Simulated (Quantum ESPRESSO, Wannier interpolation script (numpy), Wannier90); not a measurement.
# MnRh: anomalous Hall and Nernst conductivities from Wannier functions, part 3 of 4

Wanted: a Wannier model of MnRh with spin–orbit coupling, checked against the run, and its Hall response.

Quantum ESPRESSO and Wannier90; PBE, plane waves, spinors with spin–orbit coupling; Wannier interpolation.

So far. Step 2 (The state with spin–orbit coupling): The run ends ferromagnetic, in the typed pattern.

## Step 9: Sums over the zone

Level of this step: Wannier interpolation of PBE plane-wave DFT on spinors with spin-orbit coupling, PseudoDojo norm-conserving fully relativistic potentials; rigid bands, intrinsic parts; majority spin along the axis (Wannier interpolation script (numpy)).

Now the model is summed over the zone. Several meshes show the convergence; the finer ones use the symmetry of the state to skip equivalent points.

A script takes Wannier90's subspace and gauge as they are, with no iterations of its own, and reads the exact spin matrices. Pairs of states closer than 0.02 eV are damped in the spin and orbital sums (the key broadening serves the optics alone). Meshes are rounded to multiples of the Wannier mesh, and the results are averaged over the point group, which imposes its zeros and equalities. The key l_leaves_out drops the listed p shells from the orbital operator. Vectors are given as (σ_yz, σ_zx, σ_xy). The axis is that of the majority spin, which the programs print as a positive magnetization (up less down electrons); the magnetic moment of electrons points against their spin, so papers that count along it give the other sign.

berry.in reads:

```
seed = w
model = wannier90
reduce_mesh = true
fermi_energy = 19.13813
temperature = 300
threads = 4
electrons = 16
moments = -0.000 0.000 3.372  0.000 0.000 0.147
meshes = 35 35 28  75 75 60  110 110 88
outer_window = 10.92 65.84
frozen_window = 10.92 22.14
l_leaves_out = 2 5  # p shells of the metals
broadening = 0.05
plane = -0.0 -0.5 -0.5  0 1 0  0 0 1
plane_points = 61
node_window = 0.2
node_mesh = 14
```

The run is started by

```sh
> python berry.py berry.in
```

The program printed:

```text
Wannier interpolation of Berry-phase quantities

 bands 74, functions 36, k-points 100 (5 5 4), neighbours 6
 states in the outer window: 69 to 73; frozen: 20 to 24
 subspace: Omega_I = 23.9136 A^2 [...]; least singular value of the projections 1.65e-01; [...]; share on the trial orbitals 0.9921
 total spread 42.0906 A^2
   n      centre (A)                     spread (A^2)
   1    0.0000    0.0000    0.0000     1.5899
   2    0.0000    0.0000    0.0000     1.6767
   3    0.0000    0.0000    0.0000     1.6310
   4    0.0000    0.0000    0.0000     1.7409
   5    0.0000    0.0000    0.0000     1.5569
   6    0.0000    0.0000    0.0000     1.6466
[...]
sums are averaged over 16 operations of the point group (8 with time reversal)
 Fermi level of the model for 16 electrons at 300 K: 19.1450 eV (+7 meV from the typed one)
 model ready after 17 s

 anomalous Hall conductivity at the Fermi level (S/cm)
   mesh            T = 0: yz          zx          xy    |  T: yz          zx          xy       seconds   points summed
   35   35   28          0.0         0.0     -1248.7  |         0.0         0.0     -1210.9      25.8     34300
   75   75   60          0.0         0.0     -1220.5  |         0.0         0.0     -1106.5      21.7     28800
  110  110   88          0.0         0.0     -1092.2  |         0.0         0.0     -1084.2      69.5     93600
 mesh 35 35 28: spin Hall z:xy x:yz y:zx     506.6    2160.8      37.2; orbital    1818.8    2092.6    1891.9; Nernst   0.000   0.000   2.212
 mesh 75 75 60: spin Hall z:xy x:yz y:zx     499.4    2131.6      38.1; orbital    1811.2    2043.8    1871.1; Nernst   0.000   0.000   2.355
 mesh 110 110 88: spin Hall z:xy x:yz y:zx     500.9    2117.4      30.2; orbital    1818.6    2039.2    1890.3; Nernst   0.000   0.000  -0.136
 largest part removed by the averaging on the shifted mesh 35 35 28 (noise of model and mesh): ahc 23, shc 93, ohc 26

 at the Fermi level, T = 300 K: states below 16.000, density of states 2.481 /eV a cell
 anomalous Nernst conductivity yz zx xy (A/(m K)):     0.000     0.000    -0.136
 plasma energies xx yy zz (eV):    5.993    5.993    6.796
 spin moment of the model (muB):    0.000    0.000    3.551
 orbital moment about the atoms (muB):   0.0000   0.0000   0.0239
 spin Hall conductivity ((hbar/e) S/cm); rows current, columns field
   x         0.0        0.0        0.0
             0.0        0.0     2117.4
             0.0      -30.2        0.0
   y         0.0        0.0    -2117.4
             0.0        0.0        0.0
            30.2        0.0        0.0
   z         0.0      500.9        0.0
          -500.9        0.0        0.0
             0.0        0.0        0.0
 orbital (atom-centred) Hall conductivity ((hbar/e) S/cm); rows current, columns field
   x         0.0        0.0        0.0
             0.0        0.0     2039.2
             0.0    -1890.3        0.0
   y         0.0        0.0    -2039.2
             0.0        0.0        0.0
          1890.3        0.0        0.0
   z         0.0     1818.6        0.0
         -1818.6        0.0        0.0
             0.0        0.0        0.0
[...]
curvature map on 61 x 61 points: largest |Omega| x y z (A^2)        0.0    16181.3     4416.0

 touching points of neighbouring bands within 0.2 eV: 40 found (8 s; the search isn't exhaustive)
    k (fractional)              lower band  E-EF (eV)  Chern number
   0.0000   0.0000  -0.2803       17      -0.028 line or unresolved
   0.1510  -0.4828   0.5000       16       0.150 line or unresolved
  -0.4828   0.1510   0.5000       16       0.150 line or unresolved
   0.0000   0.0000  -0.4081       19      -0.180       +1
  -0.4188  -0.4188  -0.1178       13      -0.138       -1
   0.4374  -0.4265   0.0000       12       0.151 line or unresolved
  -0.4265   0.4374   0.0000       12       0.151 line or unresolved
   0.0926   0.0000   0.3199       17       0.043 line or unresolved
   0.0000   0.0926   0.3199       17       0.043 line or unresolved
  -0.3777  -0.3777   0.3829       16       0.068 line or unresolved
   0.0000   0.0000   0.2803       17      -0.028 line or unresolved
   0.0332   0.4346   0.5000       15       0.012 line or unresolved
   0.4346   0.0332   0.5000       15       0.012 line or unresolved
  -0.4188  -0.4188   0.1178       13      -0.138       +1
   0.5000  -0.5000   0.0792       11       0.025       +1
   0.0240  -0.0631   0.0000       15       0.106 line or unresolved
  -0.0631   0.0240   0.0000       15       0.106 line or unresolved
   0.0000   0.0000   0.3709       18      -0.186 line or unresolved
   0.0000   0.0000  -0.3709       18      -0.186 line or unresolved
   0.3777  -0.3777  -0.3829       16       0.068 line or unresolved
  -0.3777   0.3777  -0.3829       16       0.068 line or unresolved
  -0.1517  -0.4839   0.5000       16       0.151 line or unresolved
  -0.4839  -0.1517   0.5000       16       0.151 line or unresolved
  -0.2590   0.0055   0.5000       17       0.018 line or unresolved
   0.0055  -0.2590   0.5000       17       0.018 line or unresolved
   0.2367   0.0972   0.3574       17      -0.113 line or unresolved
   0.0972   0.2367   0.3574       17      -0.113 line or unresolved
  -0.3541  -0.0948  -0.3202       16       0.016       -1
  -0.0948  -0.3541  -0.3202       16       0.016       -1
   0.0703   0.0040   0.0000       15       0.098 line or unresolved
   0.0040   0.0703   0.0000       15       0.098 line or unresolved
   0.4430  -0.0448  -0.5000       16       0.107 line or unresolved
  -0.0448   0.4430  -0.5000       16       0.107 line or unresolved
  -0.0948  -0.3541   0.3202       16       0.016       +1
  -0.3541  -0.0948   0.3202       16       0.016       +1
  -0.2367   0.0972  -0.3574       17      -0.113 line or unresolved
   0.0972  -0.2367  -0.3574       17      -0.113 line or unresolved
   0.0000   0.0000  -0.1213       15       0.152       +1
   0.2367  -0.0972  -0.3574       17      -0.113 line or unresolved
  -0.0972   0.2367  -0.3574       17      -0.113 line or unresolved

 done after 147 s
```

Wall time 2.5 min (4 threads of Intel Xeon Platinum 8488C (Sapphire Rapids), shared host); peak memory 0.45 GiB.

The model follows the run's bands within 1.5 eV of the Fermi energy to 23 meV r.m.s. and 191 meV at worst, inside the 50 and 400 meV that were set as limits.

On the meshes from coarse to fine the Hall conductivity along the spin axis at 300 K reads -1211, -1107 and -1084 S/cm. The last step changes it by about 2 %.

On the meshes from coarse to fine the spin Hall component z:xy at 300 K reads 507, 499 and 501 (hbar/e) S/cm. The last step changes it by under 1 %, so at the Fermi energy the sum has settled for this model.

T = 300 K, mesh [110, 110, 88]. Table of anomalous Hall conductivity, xy by shift of the Fermi energy, zero at the neutral filling:

```
shift of the Fermi energy (eV)  anomalous Hall conductivity, xy (S/cm)
                          -1.4                                    1442
                          -1.2                                     443
                          -1.0                                    -309
                          -0.8                                    -492
                          -0.6                                   -1210
                          -0.4                                   -1173
                          -0.2                                   -1143
                           0.0                                   -1084
                           0.2                                   -1157
                           0.4                                    -710
                           0.6                                    -496
                           0.8                                    -694
                           1.0                                    -431
                           1.2                                    -290
                           1.4                                    -123
```

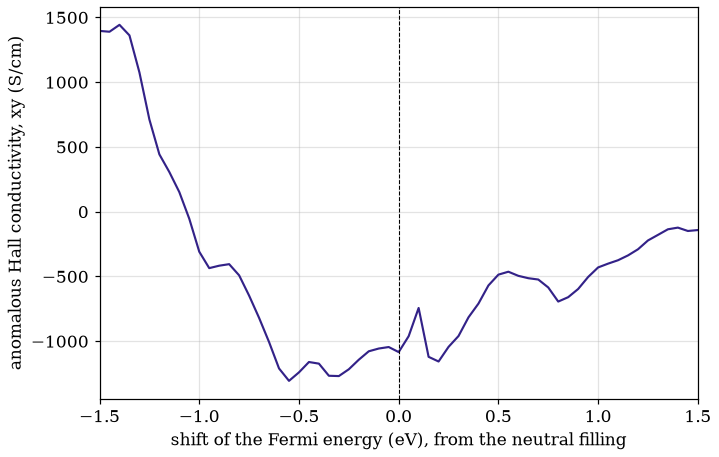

Anomalous Hall conductivity, xy, plotted against shift of the Fermi energy.

T = 300 K, mesh [110, 110, 88]. Table of spin Hall conductivity, z:xy by shift of the Fermi energy, zero at the neutral filling:

```
shift of the Fermi energy (eV)  spin Hall conductivity, z:xy ((hbar/e) S/cm)
                          -1.4                                         -1.30
                          -1.2                                         -22.4
                          -1.0                                          -177
                          -0.8                                         -97.1
                          -0.6                                           466
                          -0.4                                           464
                          -0.2                                           369
                           0.0                                           501
                           0.2                                           496
                           0.4                                           370
                           0.6                                           198
                           0.8                                           139
                           1.0                                           155
                           1.2                                           115
                           1.4                                           203
```

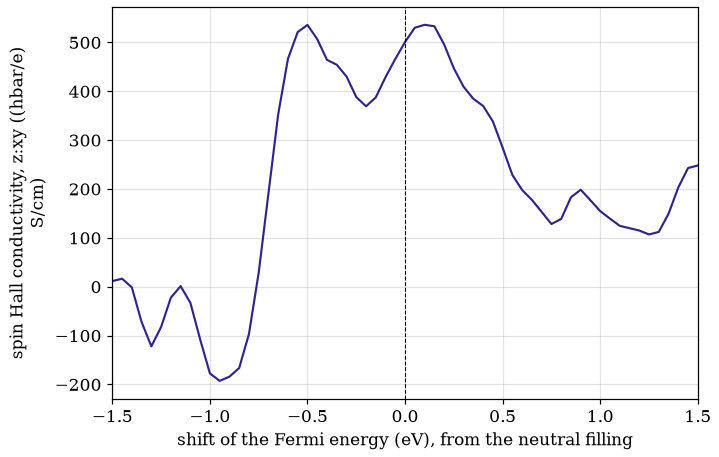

Spin Hall conductivity, z:xy against shift of the Fermi energy.

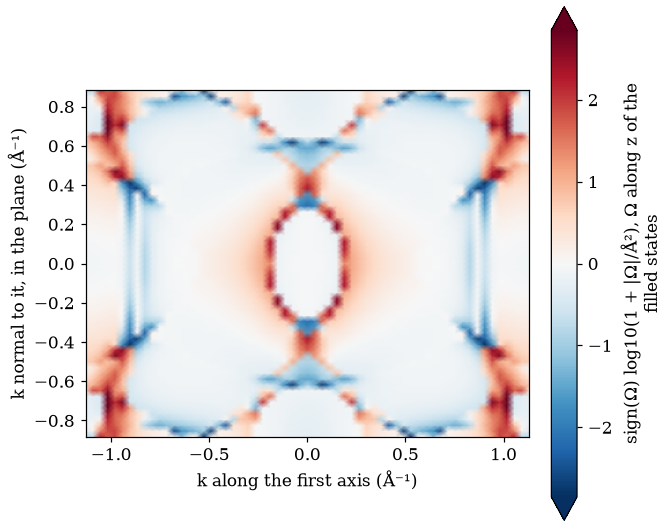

Sign(Ω) log10(1 + |Ω|/Å²), Ω along z of the filled states over k along [0.0, 1.0, 0.0] and k along [0.0, 0.0, 1.0].

Touching points found near the Fermi energy:

```
     k1       k2       k3  lower band of the model  E - EF (eV)  Chern number (0: line or unresolved)
      0        0  -0.2803                       17       -0.028                                     0
  0.151  -0.4828      0.5                       16         0.15                                     0
-0.4828    0.151      0.5                       16         0.15                                     0
      0        0  -0.4081                       19        -0.18                                     1
-0.4188  -0.4188  -0.1178                       13       -0.138                                    -1
 0.4374  -0.4265        0                       12        0.151                                     0
-0.4265   0.4374        0                       12        0.151                                     0
 0.0926        0   0.3199                       17        0.043                                     0
      0   0.0926   0.3199                       17        0.043                                     0
-0.3777  -0.3777   0.3829                       16        0.068                                     0
      0        0   0.2803                       17       -0.028                                     0
 0.0332   0.4346      0.5                       15        0.012                                     0
 0.4346   0.0332      0.5                       15        0.012                                     0
-0.4188  -0.4188   0.1178                       13       -0.138                                     1
    0.5     -0.5   0.0792                       11        0.025                                     1
  0.024  -0.0631        0                       15        0.106                                     0
-0.0631    0.024        0                       15        0.106                                     0
      0        0   0.3709                       18       -0.186                                     0
      0        0  -0.3709                       18       -0.186                                     0
 0.3777  -0.3777  -0.3829                       16        0.068                                     0
-0.3777   0.3777  -0.3829                       16        0.068                                     0
-0.1517  -0.4839      0.5                       16        0.151                                     0
-0.4839  -0.1517      0.5                       16        0.151                                     0
 -0.259   0.0055      0.5                       17        0.018                                     0
 0.0055   -0.259      0.5                       17        0.018                                     0
 0.2367   0.0972   0.3574                       17       -0.113                                     0
 0.0972   0.2367   0.3574                       17       -0.113                                     0
-0.3541  -0.0948  -0.3202                       16        0.016                                    -1
-0.0948  -0.3541  -0.3202                       16        0.016                                    -1
 0.0703    0.004        0                       15        0.098                                     0
  0.004   0.0703        0                       15        0.098                                     0
  0.443  -0.0448     -0.5                       16        0.107                                     0
-0.0448    0.443     -0.5                       16        0.107                                     0
-0.0948  -0.3541   0.3202                       16        0.016                                     1
-0.3541  -0.0948   0.3202                       16        0.016                                     1
-0.2367   0.0972  -0.3574                       17       -0.113                                     0
 0.0972  -0.2367  -0.3574                       17       -0.113                                     0
      0        0  -0.1213                       15        0.152                                     1
 0.2367  -0.0972  -0.3574                       17       -0.113                                     0
-0.0972   0.2367  -0.3574                       17       -0.113                                     0
```

[end of part 3 of 4]

[Logs and program files are shortened in this print: banners, set-up blocks, solver, clock and traceback lines can be left out without a mark of their own.]

[Logs are printed without paths, hosts, clocks, repeated set-up lines and the standing remarks that a program may print on its own settings, such as how far it seeks lower states.]

[Hosts, paths, dates, database ids (printed as entryN), source tags and the programs' standing remarks are cut or masked in the printed files.]

[Where a cell is said to come from a database of computed structures, the database is the Materials Project.]

[Lattice constants of own cells that a recipe calls measured were typed without a cited source.]

[This study's Quantum ESPRESSO runs used version 7.5.]
